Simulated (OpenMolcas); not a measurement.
# Multiconfigurational calculation, with input and output: Pr³⁺

- system: Pr³⁺.
- method: state-averaged SS-CASPT2, IPEA shift 0.4, sigma2 shift 0.15 hartree, closed shells 5s 5p correlated, active space 2 electrons in the shell 4f, basis ANO-R3, X2C scalar Hamiltonian, spin-orbit coupling by RASSI with atomic mean-field integrals (OpenMolcas)

## Input file
```
&GATEWAY
Coord
1

Pr 0.0 0.0 0.0
Basis=ANO-R3
Group=XYZ
NoMove
AngMom=0.0 0.0 0.0
AMFI
&SEWARD
&RASSCF
FileOrb=start.orb
Symmetry=1
Spin=3
nActEl=2 0 0
Inactive=15 12
Ras2=0 7
CIRoot=21 21 1
SDav=21
CIMx=300
Iter=120 100
PrWF=0.3
OrbListing=Nothing
MaxOrb=0
Atom
>>> COPY $Project.JobIph JOB001
&RASSCF
FileOrb=start.orb
Symmetry=1
Spin=1
nActEl=2 0 0
Inactive=15 12
Ras2=0 7
CIRoot=28 28 1
SDav=28
CIMx=300
Iter=120 100
PrWF=0.3
OrbListing=Nothing
MaxOrb=0
Atom
CIOnly
>>> COPY $Project.JobIph JOB002
&RASSI
NrOfJobIphs=2 18 14
1 2 3 4 5 6 7 8 9 10 11 12 13 14 15 16 17 18
1 2 3 4 5 6 7 8 9 10 11 12 13 14
IphNames
JOB001
JOB002
EJob
SpinOrbit
DIPRint=1.0
SOCoupling=1000.0
Subsets=2
MEES
Property=10
'ANGMOM' 1 'ANGMOM' 2 'ANGMOM' 3 'MLTPL  1' 1 'MLTPL  1' 2 'MLTPL  1' 3
'AMFI' 1 'AMFI' 2 'AMFI' 3 'MLTPL  2' 6
SOProperty=3
'ANGMOM' 1 'ANGMOM' 2 'ANGMOM' 3
>>> COPY JOB001 $Project.JobIph
&CASPT2
Multistate=18 1 2 3 4 5 6 7 8 9 10 11 12 13 14 15 16 17 18
NoMult
Frozen=14 9
IPEA=0.4
Sig2=0.15
MaxIter=60
WThr=0.0 0.3 0.05
PrWF=0.5
NoMix
>>> COPY JOB002 $Project.JobIph
&CASPT2
Multistate=14 1 2 3 4 5 6 7 8 9 10 11 12 13 14
NoMult
Frozen=14 9
IPEA=0.4
Sig2=0.15
MaxIter=60
WThr=0.0 0.3 0.05
PrWF=0.5
NoMix
```

The file start.orb holds starting orbitals from an earlier step. A driver script formed the levels outside the program, from RASSI's spin-orbit matrix and the CASPT2 energies (for multi-state variants, the effective Hamiltonian), averaged over the components of each term or state. The log and the time are those of the CASPT2 step.

Hardware: 1 thread of AMD EPYC (Zen 5), 450 GiB of memory available, shared host.

Run as:
```bash
OMP_NUM_THREADS=1 MOLCAS_MEM=2252 MOLCAS_PROJECT=a pymolcas a.inp > a.log  # once for each step of the input, in one work folder
```

## The program's output (extracts)
```
--- CASPT2 ---
Orbital specifications:
      -----------------------

      Symmetry species                           1   2
                                                ag  au
      Frozen orbitals                           14   9
      Inactive orbitals                          1   3
      Active orbitals                            0   7
      Secondary orbitals                        41  48
      Deleted orbitals                           0   0
      Number of basis functions                 56  67
Type of calculation                        SS-CASPT2
      Fock operator                              state-specific
      IPEA shift                                 0.40
      Real shift                                 0.00
      Imaginary shift                            0.00
      Sigma^2 regularizer                        0.15
      The input orbitals will be transformed to quasi-canonical
Reference energy:       -9231.8450608859
      E2 (Non-variational):      -0.2633232758
      Shift correction:          -0.0000000278
      E2 (Variational):          -0.2633233037
      Total energy:           -9232.1083841896
      Residual norm:              0.0000003938
      Reference weight:           0.93953
      Contributions to the CASPT2 correlation energy
      Active & Virtual Only:         -0.0055802881
      One Inactive Excited:          -0.0732511914
      Two Inactive Excited:          -0.1844917964
Reference energy:       -9231.8450608859
      E2 (Non-variational):      -0.2633263028
      Shift correction:          -0.0000000367
      E2 (Variational):          -0.2633263394
      Total energy:           -9232.1083872253
      Residual norm:              0.0000004112
      Reference weight:           0.93951
      Contributions to the CASPT2 correlation energy
      Active & Virtual Only:         -0.0055782655
      One Inactive Excited:          -0.0732517538
      Two Inactive Excited:          -0.1844962835
::    CASPT2 Root  1     Total energy:  -9232.10838419
::    CASPT2 Root  2     Total energy:  -9232.10838723
::    CASPT2 Root  3     Total energy:  -9232.10854217
::    CASPT2 Root  4     Total energy:  -9232.10845563
::    CASPT2 Root  5     Total energy:  -9232.10849766
::    CASPT2 Root  6     Total energy:  -9232.10847900
::    CASPT2 Root  7     Total energy:  -9232.10846563
::    CASPT2 Root  8     Total energy:  -9232.10864999
::    CASPT2 Root  9     Total energy:  -9232.10840782
::    CASPT2 Root 10     Total energy:  -9232.10852827
::    CASPT2 Root 11     Total energy:  -9232.10832780
::    CASPT2 Root 12     Total energy:  -9232.08874769
::    CASPT2 Root 13     Total energy:  -9232.08876303
::    CASPT2 Root 14     Total energy:  -9232.08872841
::    CASPT2 Root 15     Total energy:  -9232.08875677
::    CASPT2 Root 16     Total energy:  -9232.08874726
::    CASPT2 Root 17     Total energy:  -9232.08875924
::    CASPT2 Root 18     Total energy:  -9232.08870794
--- CASPT2 ---
Orbital specifications:
      -----------------------

      Symmetry species                           1   2
                                                ag  au
      Frozen orbitals                           14   9
      Inactive orbitals                          1   3
      Active orbitals                            0   7
      Secondary orbitals                        41  48
      Deleted orbitals                           0   0
      Number of basis functions                 56  67
Type of calculation                        SS-CASPT2
      Fock operator                              state-specific
      IPEA shift                                 0.40
      Real shift                                 0.00
      Imaginary shift                            0.00
      Sigma^2 regularizer                        0.15
      The input orbitals will be transformed to quasi-canonical
Reference energy:       -9231.8139972046
      E2 (Non-variational):      -0.2670194592
      Shift correction:          -0.0000181142
      E2 (Variational):          -0.2670375734
      Total energy:           -9232.0810347779
      Residual norm:              0.0000006626
      Reference weight:           0.93537
      Contributions to the CASPT2 correlation energy
      Active & Virtual Only:         -0.0103100614
      One Inactive Excited:          -0.0722177157
      Two Inactive Excited:          -0.1844916821
Reference energy:       -9231.8139972046
      E2 (Non-variational):      -0.2661793855
      Shift correction:          -0.0000022841
      E2 (Variational):          -0.2661816696
      Total energy:           -9232.0801788742
      Residual norm:              0.0000002695
      Reference weight:           0.93714
      Contributions to the CASPT2 correlation energy
      Active & Virtual Only:         -0.0098487959
      One Inactive Excited:          -0.0718492830
      Two Inactive Excited:          -0.1844813066
::    CASPT2 Root  1     Total energy:  -9232.08103478
::    CASPT2 Root  2     Total energy:  -9232.08017887
::    CASPT2 Root  3     Total energy:  -9232.08006234
::    CASPT2 Root  4     Total energy:  -9232.08035481
::    CASPT2 Root  5     Total energy:  -9232.07973933
::    CASPT2 Root  6     Total energy:  -9232.08027439
::    CASPT2 Root  7     Total energy:  -9232.08053028
::    CASPT2 Root  8     Total energy:  -9232.08097484
::    CASPT2 Root  9     Total energy:  -9232.07980295
::    CASPT2 Root 10     Total energy:  -9232.03090886
::    CASPT2 Root 11     Total energy:  -9232.03090500
::    CASPT2 Root 12     Total energy:  -9232.03090947
::    CASPT2 Root 13     Total energy:  -9232.03091774
::    CASPT2 Root 14     Total energy:  -9232.03090487
```

## Spin-orbit levels, grouped by J and assigned

```csv
Configuration,Level,E (eV),LS purity (%),Landé g
4f²,³H₄,0,97,0.806
4f²,³H₅,0.2860,100,1.033
4f²,³H₆,0.5905,100,1.167
4f²,³F₂,0.6363,98,0.672
4f²,³F₃,0.8226,100,1.084
4f²,³F₄,0.8813,63,1.155
4f²,¹G₄,1.279,62,1.089
4f²,¹D₂,2.481,98,0.994
```

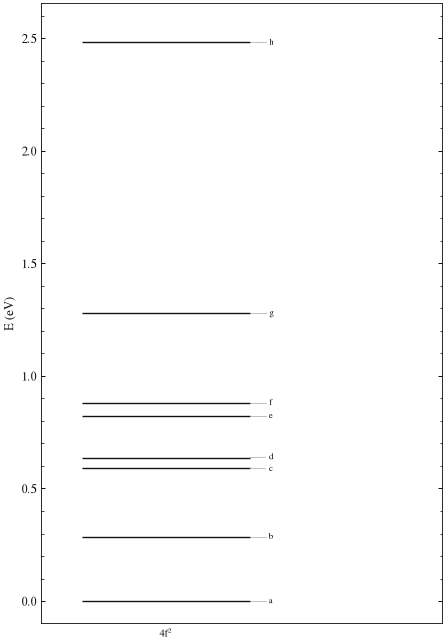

**Figure 1.** The lowest computed levels of Pr³⁺, 8 of them lettered. a: 4f² ³H₄ at 0; b: 4f² ³H₅ at 0.286 eV; c: 4f² ³H₆ at 0.591 eV; d: 4f² ³F₂ at 0.636 eV; e: 4f² ³F₃ at 0.823 eV; f: 4f² ³F₄ at 0.881 eV; g: 4f² ¹G₄ at 1.28 eV; h: 4f² ¹D₂ at 2.48 eV.

## Key numbers

- outcome: converged; degenerate states are split by up to 284 cm⁻¹
- lowest level: 4f² ³H₄
- first excited level: 4f² ³H₅, 2,307 cm⁻¹ (measured: 2,152)
- energy of the lowest spin-free term: −9232.10847 hartree
- energy of the lowest spin-orbit level: −9232.12084 hartree
- CASPT2 correlation energy: −0.2634 hartree
- largest spread among components of a term: 284.3 cm⁻¹
- lowest reference weight: 0.927
- wall time: 23 s

## Remarks

The components of ¹G, which symmetry makes degenerate, are split by 284 cm⁻¹ in CASPT2, and those of 1 more by over 50 cm⁻¹. This is an artefact; the levels of such states rest on averages and are uncertain by about as much. Caveats: only configurations of the active space are included; spin-free states above about 26,000 cm⁻¹ are left out of the spin-orbit step.
